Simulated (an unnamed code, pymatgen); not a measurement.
# The cell of Na₂WO₄ by five functionals, against the measured one

Na₂WO₄ (space group Fd3̄m, No. 227); a = 9.130 Å, as measured (doi:10.1107/S2056989015008774). The cell and the atoms were relaxed at zero pressure with five functionals in the unnamed code.

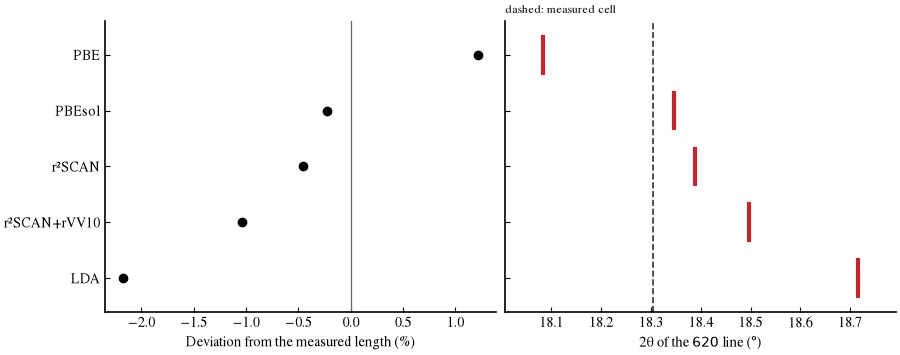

PBEsol comes closest to the measured volume (−0.7 %); LDA gives the smallest cell (−6.4 %) and PBE the largest (+3.7 %). LDA, PBEsol and PBE follow in their usual order: LDA binds most strongly, PBE least. The dispersion correction in r²SCAN+rVV10 makes the cell's volume 1.7 % smaller than with r²SCAN alone. In a powder pattern that matters: with X-rays of 0.4592 Å the (620) line stands at 18.30° for the measured cell and between 18.08° and 18.72° for the computed ones, a smaller cell giving the larger angle. The computed cells leave out thermal expansion and zero-point motion, which usually make a real cell slightly larger; it was measured at 298 K.

| functional | a (Å) | volume (%) |
| --- | --- | --- |
| measured | 9.130 |  |
| LDA | 8.931 | −6.4 |
| r²SCAN+rVV10 | 9.035 | −3.1 |
| r²SCAN | 9.088 | −1.4 |
| PBEsol | 9.109 | −0.7 |
| PBE | 9.241 | +3.7 |

Measured cost of the runs behind these results (Na2WO4), all on 4 threads of Arm Neoverse V2, shared host:

| program | run | level | atoms | k-mesh | cutoff | wall time |
| --- | --- | --- | --- | --- | --- | --- |
| pymatgen | X-ray powder pattern | – | – | – | – | 1.8 s |
| unnamed code | cell relaxation | PBEsol | 14 | 5×5×5 | 420 eV | 10 s |
| unnamed code | cell relaxation | r2SCAN+rVV10 | 14 | 5×5×5 | 500 eV | 29 s |
| unnamed code | cell relaxation | r2SCAN | 14 | 5×5×5 | 500 eV | 17 s |
| unnamed code | cell relaxation | LDA | 14 | 5×5×5 | 420 eV | 13 s |
| unnamed code | cell relaxation | PBE | 14 | 5×5×5 | 420 eV | 13 s |
